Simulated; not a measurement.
**C₂H₄ClIn: one molecule under many settings**

How do the results and run time of C₂H₄ClIn respond when the settings are drawn wide?

Computed with an electronic-structure code, Gaussian basis. Level: the settings change from run to run.

## (1) The relaxed structure

The structure was relaxed beforehand with PBE0-D4 in a triple-zeta def2 set. In takes a core potential in def2 sets; no spin-orbit term is included.

SMILES `C=[CH][InH][Cl]`, 8 atoms, charge 0, spin multiplicity 1.

Atoms are counted from 1 here; the program's logs count them from 0.

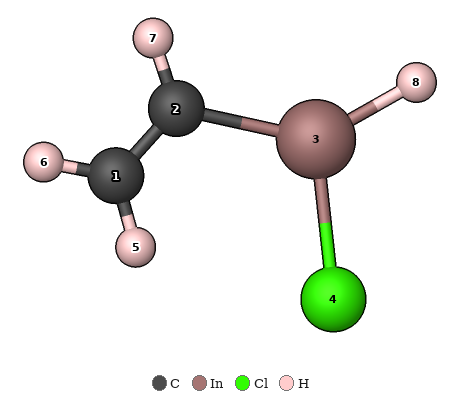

The structure; carbon dark grey, indium brown, chlorine green, hydrogen pink; atoms are numbered from 1 in the order of the file.

## (2) B97/x2c-TZVPPall

This run has atoms shaken by 0.03 Å, relativity set to scalar, high accuracy.

The input, in.yaml:

```yaml
crystal:
  periodic: [false, false, false]
  atoms:
    - {symbol: C, position_ang: [-0.849439, 1.131333, 0.309687]}
    - {symbol: C, position_ang: [0.426181, 0.764928, -0.146550]}
    - {symbol: In, position_ang: [0.845215, -1.239777, -0.345114]}
    - {symbol: Cl, position_ang: [-1.118987, -2.516312, 0.258244]}
    - {symbol: H, position_ang: [-1.527266, 0.480479, 0.528739]}
    - {symbol: H, position_ang: [-1.005510, 2.214685, 0.467597]}
    - {symbol: H, position_ang: [1.200693, 1.468357, -0.292352]}
    - {symbol: H, position_ang: [2.151436, -2.358223, -0.818770]}
basis:
  gaussian: {orbitals: x2c-TZVPPall}
hamiltonian: {xc: {name: B97}, pseudopotentials: {relativity: scalar}}
accuracy: high
```

Run with:

```
$ dft run in.yaml --threads 2 --pin off --events-out ev --progress --plain --max-ram 32768MiB --backend cpu
```

What it wrote:

```text
Functional definition: B97
  name "B97"
  cite "Becke, J. Chem. Phys. 107, 8554 (1997) doi:10.1063/1.475007"
  parameter cx = 0.1943
  parameter cx0 = 0.8094
  parameter cx1 = 0.5073
  parameter cx2 = 0.7481
  parameter css0 = 0.1737
  parameter css1 = 2.3487
  parameter css2 = -2.4868
  parameter cos0 = 0.9454
  parameter cos1 = 0.7471
  parameter cos2 = -4.5961
  exchange = spin_sum(e_x_unif_s*poly(b97_u_x, cx0, cx1, cx2)) + cx*exact_x
  correlation = spin_sum(e_c_pw_same_spin*poly(b97_u_same, css0, css1, css2))
      + integral(e_c_pw_opposite_spin*poly(b97_u_opposite, cos0, cos1, cos2))
3808 factors; integrals over basis functions are off by at most 2.2e-8 eV
mean field evaluation 1: about -174720.9369 eV, gradient 5.4e1 eV
mean field evaluation 2: about -174705.0426 eV, gradient 8.9e1 eV
mean field evaluation 4: about -174728.1328 eV, gradient 4.4e0 eV
mean field evaluation 8: about -174728.2304 eV, gradient 6.2e-1 eV
mean field evaluation 16: about -174728.2314 eV, gradient 2.3e-4 eV
mean field -174728.23136902 eV, -6421.1440677626 hartree, gradient 6.5e-8 eV, S^2 0.000000; 0 other end points of the search recorded, 0 dependent functions left out
reference -174728.23137144 eV, -6421.1440678513 hartree; 41, 41 occupied and 179, 179 virtual orbitals, 3808 factors
Total energy: -174728.23137144 eV, -6421.1440678513 hartree
Relativity: scalar
```

Run time: 67 s. Hardware: 2 threads, shared host; peak memory 1.6 GiB.

## (3) B3LYP/x2c-TZVPPall

Options: a grid of angular degree 47, relativity set to none, high accuracy.

The input, in.yaml:

```yaml
crystal:
  periodic: [false, false, false]
  atoms:
    - {symbol: C, position_ang: [-0.787586, 1.164579, 0.310371]}
    - {symbol: C, position_ang: [0.410224, 0.763013, -0.105503]}
    - {symbol: In, position_ang: [0.817482, -1.299794, -0.325061]}
    - {symbol: Cl, position_ang: [-1.112855, -2.514155, 0.266897]}
    - {symbol: H, position_ang: [-1.581178, 0.460893, 0.547525]}
    - {symbol: H, position_ang: [-1.028390, 2.219010, 0.432354]}
    - {symbol: H, position_ang: [1.170427, 1.507566, -0.328998]}
    - {symbol: H, position_ang: [2.111855, -2.301120, -0.797585]}
basis:
  gaussian: {orbitals: x2c-TZVPPall, final_grid: {core_spheres: 20, valence_spheres: 16, degree: 47}}
hamiltonian: {xc: {name: B3LYP}, pseudopotentials: {relativity: none}}
accuracy: high
```

Same command.

What it wrote, cut to the lines that bear on the results:

```text
Functional definition: B3LYP
  name "B3LYP"
  cite "Stephens, Devlin, Chabalowski & Frisch, J. Phys. Chem. 98, 11623 (1994) doi:10.1021/j100096a001"
  cite "Becke, Phys. Rev. A 38, 3098 (1988) doi:10.1103/PhysRevA.38.3098"
  cite "Lee, Yang & Parr, Phys. Rev. B 37, 785 (1988) doi:10.1103/PhysRevB.37.785"
  cite "Vosko, Wilk & Nusair, Can. J. Phys. 58, 1200 (1980) doi:10.1139/p80-159"
[...]
3826 factors; integrals over basis functions are off by at most 3.3e-8 eV
[...]
mean field -168047.85227636 eV, -6175.6446642308 hartree, gradient 3.0e-8 eV, S^2 0.000000; 0 other end points of the search recorded, 0 dependent functions left out
reference -168047.85231835 eV, -6175.6446657738 hartree; 41, 41 occupied and 179, 179 virtual orbitals, 3826 factors
WARN: the results are in doubt because the basis set is contracted for relativity, which is off
Total energy: -168047.85231835 eV, -6175.6446657738 hartree
In doubt: the basis set is contracted for relativity, which is off
```

Wall time 28 s (2 threads, shared host); peak memory 1.4 GiB.

## (4) SPW92/ANO-RCC-VTZP

This run has atoms shaken by 0.15 Å.

The input, in.yaml:

```yaml
crystal:
  periodic: [false, false, false]
  atoms:
    - {symbol: C, position_ang: [-0.797677, 0.925743, 0.016631]}
    - {symbol: C, position_ang: [0.526711, 0.633717, -0.184743]}
    - {symbol: In, position_ang: [0.751593, -1.162005, -0.259093]}
    - {symbol: Cl, position_ang: [-1.179434, -2.574458, 0.505130]}
    - {symbol: H, position_ang: [-1.331889, 0.395957, 0.507894]}
    - {symbol: H, position_ang: [-1.061555, 2.192496, 0.350309]}
    - {symbol: H, position_ang: [1.232430, 1.533950, -0.469830]}
    - {symbol: H, position_ang: [2.123256, -2.822432, -1.109546]}
basis:
  gaussian: {orbitals: ANO-RCC-VTZP}
hamiltonian: {xc: {name: SPW92}}
output: {forces: true}
```

Launched as before.

What it wrote, cut to the lines that bear on the results:

```text
Functional definition: SPW92
  name "SPW92"
  cite "Dirac, Proc. Camb. Phil. Soc. 26, 376 (1930) doi:10.1017/S0305004100016108"
  cite "Slater, Phys. Rev. 81, 385 (1951) doi:10.1103/PhysRev.81.385"
  cite "Perdew & Wang, Phys. Rev. B 45, 13244 (1992) doi:10.1103/PhysRevB.45.13244"
[...]
1597 factors; their error is unknown
[...]
mean field -174506.12538001 eV, -6412.9818232154 hartree, gradient 1.1e-5 eV, S^2 0.000000; 0 other end points of the search recorded, 0 dependent functions left out
[...]
reference -174506.12545695 eV, -6412.9818260427 hartree; 41, 41 occupied and 177, 177 virtual orbitals, 1597 factors
Total energy: -174506.12545695 eV, -6412.9818260427 hartree
Relativity: scalar
Atom 0 at    -0.797677     0.925743     0.016631 Å, force     8.631492    11.145967    -3.180039 eV/Å
Atom 1 at     0.526711     0.633717    -0.184743 Å, force    -1.858897     8.868216    -0.528689 eV/Å
Atom 2 at     0.751593    -1.162005    -0.259093 Å, force     1.742490   -10.030181    -1.058971 eV/Å
Atom 3 at    -1.179434    -2.574458     0.505130 Å, force     1.056549     0.957142    -0.355948 eV/Å
Atom 4 at    -1.331889     0.395957     0.507894 Å, force    -7.518893    -7.470855     5.379137 eV/Å
Atom 5 at    -1.061555     2.192496     0.350309 Å, force     0.491145    -3.439652    -1.645210 eV/Å
Atom 6 at     1.232430     1.533950    -0.469830 Å, force    -1.159796    -1.847188     0.462279 eV/Å
Atom 7 at     2.123256    -2.822432    -1.109546 Å, force    -1.384090     1.816552     0.927441 eV/Å
Dipole moment:     0.343574     0.976584    -0.036220 e Å
```

Wall time 18 s (2 threads, shared host); peak memory 0.47 GiB.

Largest force 14.452 eV/Å, dipole 4.98 D.

## (5) wB97X/def2-TZVP

Options: unrestricted orbitals.

The input, in.yaml:

```yaml
crystal:
  periodic: [false, false, false]
  atoms:
    - {symbol: C, position_ang: [-0.787586, 1.164579, 0.310371]}
    - {symbol: C, position_ang: [0.410224, 0.763013, -0.105503]}
    - {symbol: In, position_ang: [0.817482, -1.299794, -0.325061]}
    - {symbol: Cl, position_ang: [-1.112855, -2.514155, 0.266897]}
    - {symbol: H, position_ang: [-1.581178, 0.460893, 0.547525]}
    - {symbol: H, position_ang: [-1.028390, 2.219010, 0.432354]}
    - {symbol: H, position_ang: [1.170427, 1.507566, -0.328998]}
    - {symbol: H, position_ang: [2.111855, -2.301120, -0.797585]}
basis:
  gaussian: {orbitals: def2-TZVP}
magnetization: {spin_polarized: true, initial_magnetization: 0}
hamiltonian: {xc: {name: wB97X}}
output: {forces: true}
```

Launched as before.

What it wrote, cut to the lines that bear on the results:

```text
Functional definition: wB97X
  name "wB97X"
  cite "Chai & Head-Gordon, J. Chem. Phys. 128, 084106 (2008) doi:10.1063/1.2834918"
  cite "Becke, J. Chem. Phys. 107, 8554 (1997) doi:10.1063/1.475007"
[...]
  # The coefficients of nought are those of the uniform gas.
[...]
      + exact_x_lr(omega)
[...]
      + integral(e_c_pw_opposite_spin*poly(b97_u_opposite, 1, cos1, cos2, cos3, cos4))
1236 factors; their error is unknown
286 factors; integrals over basis functions are off by at most 2.4e-5 eV
[...]
mean field -19837.64628599 eV, -729.0200545705 hartree, gradient 4.2e-5 eV, S^2 0.000000; 0 other end points of the search recorded, 0 dependent functions left out
[...]
reference -19837.64624609 eV, -729.0200531044 hartree; 27, 27 occupied and 146, 146 virtual orbitals, 1236 factors
Total energy: -19837.64624609 eV, -729.0200531044 hartree
Atom 0 at    -0.787586     1.164579     0.310371 Å, force     0.061423     0.030351    -0.019990 eV/Å
Atom 1 at     0.410224     0.763013    -0.105503 Å, force    -0.000288    -0.039496     0.000981 eV/Å
Atom 2 at     0.817482    -1.299794    -0.325061 Å, force    -0.030279    -0.024129     0.008001 eV/Å
Atom 3 at    -1.112855    -2.514155     0.266897 Å, force     0.031242     0.018084    -0.009061 eV/Å
Atom 4 at    -1.581178     0.460893     0.547525 Å, force     0.008907     0.002295    -0.004702 eV/Å
Atom 5 at    -1.028390     2.219010     0.432354 Å, force     0.013353    -0.035398    -0.003994 eV/Å
Atom 6 at     1.170427     1.507566    -0.328998 Å, force    -0.056354     0.010054     0.017269 eV/Å
Atom 7 at     2.111855    -2.301120    -0.797585 Å, force    -0.028003     0.038239     0.011496 eV/Å
Dipole moment:     0.455721     0.498895    -0.130837 e Å
```

It took 28 s on 2 threads, shared host; peak memory 0.74 GiB.

Largest force 0.071 eV/Å, dipole 3.31 D, ⟨S²⟩ 0.000.

## (6) r2SCAN0/x2c-TZVPPall

Set apart from the defaults: multiplicity 3, D3(BJ) dispersion.

in.yaml: that of step 5 with these lines changed.

```diff
@@ -12,5 +12,5 @@
 basis:
-  gaussian: {orbitals: def2-TZVP}
-magnetization: {spin_polarized: true, initial_magnetization: 0}
-hamiltonian: {xc: {name: wB97X}}
+  gaussian: {orbitals: x2c-TZVPPall}
+magnetization: {spin_polarized: true, initial_magnetization: 2}
+hamiltonian: {xc: {name: r2SCAN0}, dispersion: d3bj}
 output: {forces: true}
```

Launched as before.

What it wrote, cut to the lines that bear on the results:

```text
Warning: the engine holds no damping parameters fitted to this dispersion correction and functional, so the run takes those fitted to r2scan0 beside the three-body term, which d3bj leaves out (hamiltonian.dispersion, under Limitations)
Functional definition: r2SCAN0
  name "r2SCAN0"
  cite "Bursch, Neugebauer, Ehlert & Grimme, J. Chem. Phys. 156, 134105 (2022) doi:10.1063/5.0086040"
  cite "Furness, Kaplan, Ning, Perdew & Sun, J. Phys. Chem. Lett. 11, 8208 (2020) doi:10.1021/acs.jpclett.0c02405"
  cite "Furness, Kaplan, Ning, Perdew & Sun, J. Phys. Chem. Lett. 11, 9248 (2020) doi:10.1021/acs.jpclett.0c03077"
  parent r2scan
[...]
1582 factors; their error is unknown
[...]
mean field -174728.01175640 eV, -6421.1359971475 hartree, gradient 4.0e-5 eV, S^2 2.012017; 2 other end points of the search recorded, 0 dependent functions left out
[...]
reference -174728.01176959 eV, -6421.1359976323 hartree; 42, 40 occupied and 178, 180 virtual orbitals, 1582 factors
Total energy: -174728.07165274 eV, -6421.1381982973 hartree
Relativity: scalar
Atom 0 at    -0.787586     1.164579     0.310371 Å, force    -7.971255     3.100473     2.785825 eV/Å
Atom 1 at     0.410224     0.763013    -0.105503 Å, force     7.686418    -3.074849    -2.690341 eV/Å
Atom 2 at     0.817482    -1.299794    -0.325061 Å, force     0.427164     0.013013    -0.146146 eV/Å
Atom 3 at    -1.112855    -2.514155     0.266897 Å, force    -0.037746     0.104392     0.017709 eV/Å
Atom 4 at    -1.581178     0.460893     0.547525 Å, force     0.145720     0.240210    -0.036737 eV/Å
Atom 5 at    -1.028390     2.219010     0.432354 Å, force    -0.064251    -0.279160     0.007268 eV/Å
Atom 6 at     1.170427     1.507566    -0.328998 Å, force    -0.099504    -0.229881     0.027283 eV/Å
Atom 7 at     2.111855    -2.301120    -0.797585 Å, force    -0.086546     0.125802     0.035138 eV/Å
Dipole moment:     0.372409     0.686155    -0.095262 e Å
```

Run time: 45 s. Hardware: 2 threads, shared host; peak memory 1 GiB.

Largest force 8.995 eV/Å, dipole 3.78 D, ⟨S²⟩ 2.012.

(Continued in part 2 of 2.)
